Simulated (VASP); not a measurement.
System: layered hexagonal BN, space group P6_3/mmc, 4 atoms in the cell; a = 2.498 Å, c = 6.636 Å (hexagonal axes). Starting point: HSE06, VASP PAW PBE potentials, release 64 (N_GW, B_GW), no spin polarisation, no spin-orbit coupling, 6×6×2 k mesh, 450 eV cutoff, Gaussian smearing of 0.01 eV (VASP 6.6.1). Many-body step: G0W0 with GW iterations 1, cutoff of the response function 120 eV, frequency points 50 and empty bands 107.

In HSE06 the smallest gap over these k points is 5.63 eV, with direct gaps of 6.10 eV at H, 6.11 eV at M and 6.41 eV at K.

### What does G0W0 give?

Over the k points that were corrected, the smallest gap goes from 5.63 eV in HSE06 (H to M) to 6.40 eV in G0W0 (H to M), a change of +0.77 eV (+14 %). Counted from the valence top, the lowest empty level moves by +0.85 eV at H, +0.77 eV at M and +0.90 eV at K; over the 14 points that were corrected the shifts run from +0.45 to +0.96 eV: a spread of 0.51 eV on a mean of 0.77 eV, so one scissor shift doesn't describe this level. The top filled level also moves against the valence top, by −0.19 eV at (0.17, 0.17, 0.50). The quasiparticle weight (renormalisation factor) lies between 0.80 and 0.86 for the top filled and first empty levels.

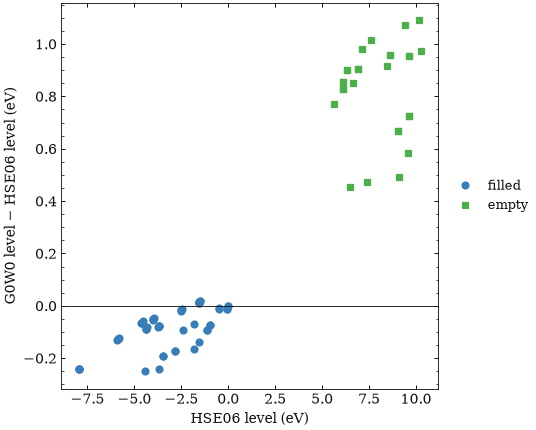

Change of each level from HSE06 to G0W0 against its HSE06 energy, both sets counted from their own valence top.

| k point | HSE06 direct gap (eV) | G0W0 direct gap (eV) |
| --- | --- | --- |
| H | 6.10 | 6.95 |
| M | 6.11 | 6.90 |
| K | 6.41 | 7.32 |

The k mesh is coarse (spacing up to 0.48 Å⁻¹), so the values aren't converged, least of all with exact exchange. Bands, screening cutoff and mesh are small and nothing is extrapolated, so the quasiparticle values aren't converged. The PAW data sets were made with another functional. The cell was derived from a database entry in an earlier step, so it needn't be the measured one.

Timing: the VASP run behind this (4 atoms in its input) needed 11 min (wall time) on one MPI rank of Intel Xeon 6975P-C (Granite Rapids). Launch command: `mpirun -np 1 vasp_std > vasp.out`. The host was shared with other jobs.
